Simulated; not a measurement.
# Structure of La₂Zr₂O₇

La₂Zr₂O₇ in the cubic space group Fd3̄m, with a = 10.737 Å. Cell and atoms were relaxed with PBEsol.

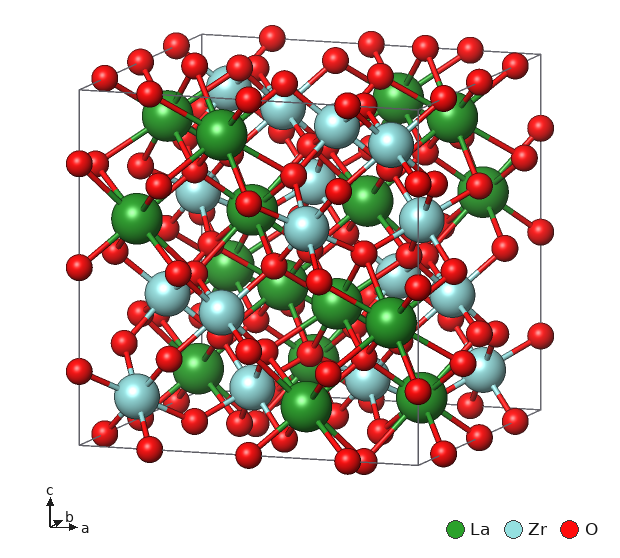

Thin lines mark the conventional cell. Atoms beyond the cell are drawn where they complete the neighbours of those inside.

Each La has eight O neighbours, two at 2.32 Å and six at 2.61 Å, at the corners of a distorted cube. Around each Zr lie six O, at the corners of a distorted octahedron, 2.10 Å away. The LaO₈ cubes share edges with one another. The ZrO₆ octahedra share corners with one another. Taken together, the bonds run through the whole crystal in three dimensions.

With 8 formula units in a cell of 1237.9 Å³ the density is 6.14 g/cm³. The relaxed cell's volume is 1.3 % smaller than the measured one.

Measured cost: 22 s on 4 threads of Arm Neoverse V1, shared host (cell relaxation, PBEsol, La2Zr2O7, 22 atoms, k-mesh 3×3×3, cutoff 420 eV).
